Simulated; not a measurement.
# InGaSe2 (model structure): what the settings do to the optical spectrum, part 2 of 2

How far do the settings move the optical read-outs of InGaSe2 (model structure)? The cell was made here by substitution or stacking, whether or not such a phase is known.

DFT, PBE, plane-wave PAW, default files, scalar-relativistic, independent-particle optical response without local fields.

So far. Step 4 (Settings drawn wide): The static polarisability stays at 5.14 Å, the least direct gap stays at 1.48 eV, the onset stays at 1.64 eV and the strongest peak stays at 3.91 eV, at about the same cost. Step 5 (Functional LDA): The static polarisability goes from 5.14 to 5.49 Å, the least direct gap goes from 1.48 to 1.34 eV, the onset goes from 1.64 to 1.46 eV and the strongest peak goes from 3.91 to 3.80 eV, at about the same cost.

### 8. Functional PBEsol

The geometry of step 3 again, with the functional changed.

This step: DFT, PBEsol, plane-wave PAW, default files, scalar-relativistic, independent-particle optical response without local fields.

input.yaml

```yaml
crystal:
  lattice:
    - [3.9426858293, 0.0, 0.0]
    - [1.9713429146, 3.4144660873, 0.0]
    - [0.0, 0.0, 33.642666337]
  atoms:
    - { symbol: In, position: [0.0, 0.0, 0.3460487238] }
    - { symbol: Se, position: [0.6666666667, 0.6666666667, 0.3860884109] }
    - { symbol: Se, position: [0.6666666667, 0.6666666667, 0.2338183889] }
    - { symbol: Ga, position: [0.0, 0.0, 0.2672606172] }
  periodic: [true, true, false]
kpoints:
  mp_grid: { grid: [8, 8, 1] }
scf:
  occupations: { method: fixed }
hamiltonian:
  xc: pbesol
  pseudopotentials: { kind: paw }
output:
  optics:
    e_range: [0, 10]
    de: 0.05
    sigma: 0.1
    nscf_kmesh: { grid: [15, 15, 1] }
    bands: { spectra_wanted_up_to: 10 }
```

Total energies of two functionals don't compare.

On the command line:

```
$ dft run input.yaml --threads 4 --pin off --max-ram 8192MiB --backend cpu --events-out ev --progress --plain --runs-dir out
```

Numbers of over 12 decimals in the logs are rounded to 6 here.

Output:

```text
[...]
Crystal: 4 atoms, lattice volume = 452.903 Å³
Basis set: ecut = 420 eV, 8981 PW (Γ)
Bands: 35, of which v1, the nominal top of the filled ones, is band 29 counted from 1 (28 counted from 0)
[...]
k-points: 10 of 64 (time reversal used)
[...]
SCF 1 converged in 15 iterations: F = -20118.921319 eV  dr2 = 4.62e-13
[...]
SCF converged after 15 iterations
Free energy (F): -20118.921319 eV
[...]
Fermi energy:    -5.931262 eV
[...]
(head of the table of spectra)
# eps_inf(xx yy zz) = 2.980476 2.980476 2.845679
# eps_inf_bands = all
# eps_inf_summed_bands(xx yy zz) = 2.948334 2.948334 2.811861
# eps_inf_completed(xx yy zz) = 2.980476 2.980476 2.845679
# k_sum = mesh_cells
# eps2_relative_error = 0.0004
# eps_inf_relative_error = 0.0040
# f_sum_n_eff(xx yy zz) = 19.385570 19.385570 19.199367 of n_electrons = 58.000000
# f_sum_n_eff_momentum_only(xx yy zz) = 17.710983 17.710983 17.438778
# n_bands = 67
# n_bands_set_by = photon_energy
# valid_up_to_ev = 15.114644
# evaluated_top_ev = 64.900000
# all_electron_strengths = true
# band_completion = completed
# lanczos_steps = 8
# wanted_up_to_ev = 10.000000
# change_inside_cells = 0.0004 (estimated)
```

It took 89 s on 4 threads of Arm Neoverse V2, shared host; peak memory 1.5 GiB.

This step gave:

| Property | Result |
| --- | --- |
| static polarisability along x | 5.302 Å |
| onset (0.5 % absorbance, or the direct gap if higher) | 1.583 eV |
| strongest absorbance peak | 3.864 eV |
| peak absorbance | 33.81 % |
| least direct gap on the mesh | 1.422 eV |
| bands summed | 67 |
| spectra valid up to | 15.11 eV |
| electrons in the f-sum | 19.39 |

The absorbance of the free sheet has structure finer than the step of the table below, so its rows give means over 1 eV, whole bins alone (the curve runs from 0 to 10 eV). Peaks (eV: height): base run 3.9: 33.4, 6.0: 20.8; functional PBEsol 3.9: 33.7, 6.0: 21.7.

The runs together. The absorbance of the free sheet by photon energy; means over each step:

```
photon energy (eV)  base run (%)  functional PBEsol (%)
                 1       0.00194                0.00883
                 2          1.20                   1.40
                 3          6.13                   6.59
                 4          22.1                   22.6
                 5          16.2                   16.0
                 6          16.9                   17.2
                 7          13.2                   12.7
                 8          8.00                   7.76
                 9          7.24                   7.13
```

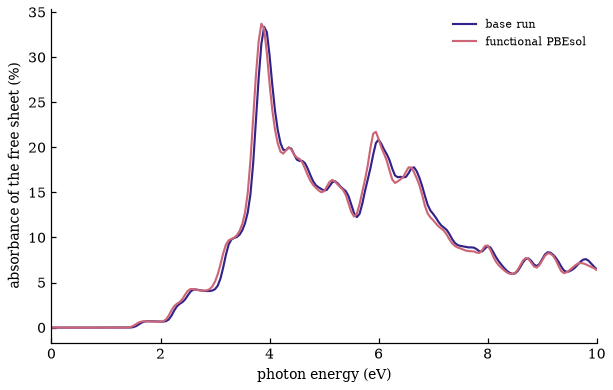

Absorbance of the free sheet, plotted against photon energy.

The static polarisability goes from 5.14 to 5.30 Å, the least direct gap goes from 1.48 to 1.42 eV, the onset goes from 1.64 to 1.58 eV and the strongest peak goes from 3.91 to 3.86 eV, at about the same cost.

### 9. Runs side by side

Missteps, static runs and runs along another axis are left out of this table.

Times are for 4 threads of Arm Neoverse V2, shared host. Results by setting:

```
no.                  run  static polarisability along x (Å)  onset (0.5 % absorbance, or the direct gap if higher) (eV)  least direct gap on the mesh (eV)  strongest absorbance peak (eV)  time  memory (GiB)
  1             spectrum                              5.142                                                       1.640                              1.480                           3.913  87 s           1.5
  2  settings drawn wide                              5.142                                                       1.640                              1.480                           3.913  88 s           1.5
  3       functional LDA                              5.487                                                       1.463                              1.336                           3.797  90 s           1.5
  4    functional PBEsol                              5.302                                                       1.583                              1.422                           3.864  89 s           1.5
```

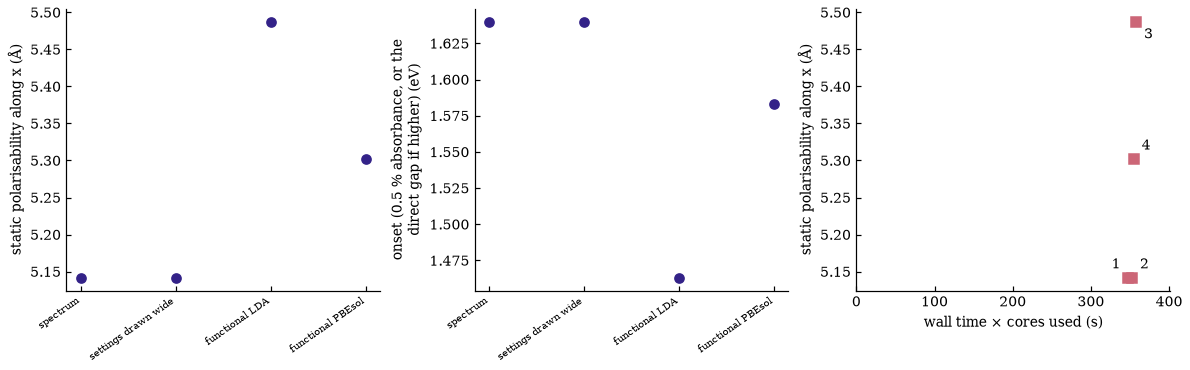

The series as plots; the last panel sets the first result against cost, with the runs numbered as in the table.

### 10. Results

| Quantity | Value |
| --- | --- |
| static polarisability along x | 5.14 Å |
| onset (0.5 % absorbance, or the direct gap if higher) | 1.64 eV |
| strongest absorbance peak | 3.91 eV |
| peak absorbance | 33.5 % |

The static polarisability, missteps apart, moves most in “functional LDA” (+7 %) and “functional PBEsol” (+3 %). It changes by under 1 % in “settings drawn wide”. In the base run the highest peak of the absorbance is 33.5 % of normally incident light, at 3.91 eV (E ∥ x, up to 10 eV). Across the runs of step 9 the static polarisability along x runs from 5.14 Å (spectrum) to 5.49 Å (functional LDA). Excitons and phonon-assisted transitions are missing, and so are local fields; PBE gaps are as a rule too small, which pulls the onset down and the polarisability up. In the base run ε includes the program's bounded estimate of what the bands above those summed add. Spin-orbit coupling is left out although heavy atoms are present. In the base run the cell is 33.6 Å high, and the in-plane polarisability is (ε − 1) times that height over 4π; a run in another cell uses its own height. Besides steps told in other documents, this task had 1 step that ran out of time; those not told in a step above aren't shown.

[Logs are printed without paths, hosts, clocks, repeated set-up lines and the standing remarks that a program may print on its own settings, such as how far it seeks lower states.]

[Hosts, paths, dates, database ids (printed as entryN), source tags and the programs' standing remarks are cut or masked in the printed files.]
